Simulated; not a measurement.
# Direct or indirect: BeS (F-43m)

```
CELL_PARAMETERS angstrom
0.00000 2.42500 2.42500
2.42500 0.00000 2.42500
2.42500 2.42500 0.00000
ATOMIC_POSITIONS crystal
S 0.75000 0.75000 0.75000
Be 0.00000 0.00000 0.00000
```

Method: PBE, independent particles, without spin-orbit coupling, line width 0.1 eV (Gaussian). The band structure gives a fundamental gap of 3.11 eV. The spectrum of vertical transitions near the edge:

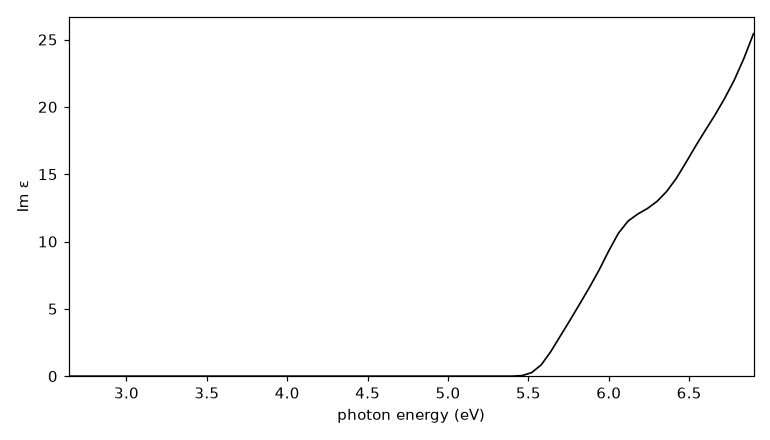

(1) Is the gap direct or indirect, and about where do vertical transitions set in?

Results:

(1) Indirect, by the band path, whose least direct gap is 5.65 eV. The curves fit this: they stay near zero above 3.11 eV and rise only from about 5.7 eV, though a forbidden direct transition would look alike. Lines are broadened by 0.1 eV, which spreads the edge, and phonons, which would give weak absorption from the fundamental gap up, are left out.

Run times and hardware (PBE, BeS, 2 atoms, k-mesh 8×8×8, cutoff 420 eV), all on 4 threads of Intel Xeon Platinum 8488C (Sapphire Rapids), shared host:

| run | dense mesh | wall time |
| --- | --- | --- |
| SCF and bands | – | 6.5 s |
| SCF and optical response | 10×10×10 | 2.4 s |

[Logs are printed without paths, hosts, clocks, repeated set-up lines and the standing remarks that a program may print on its own settings, such as how far it seeks lower states.]
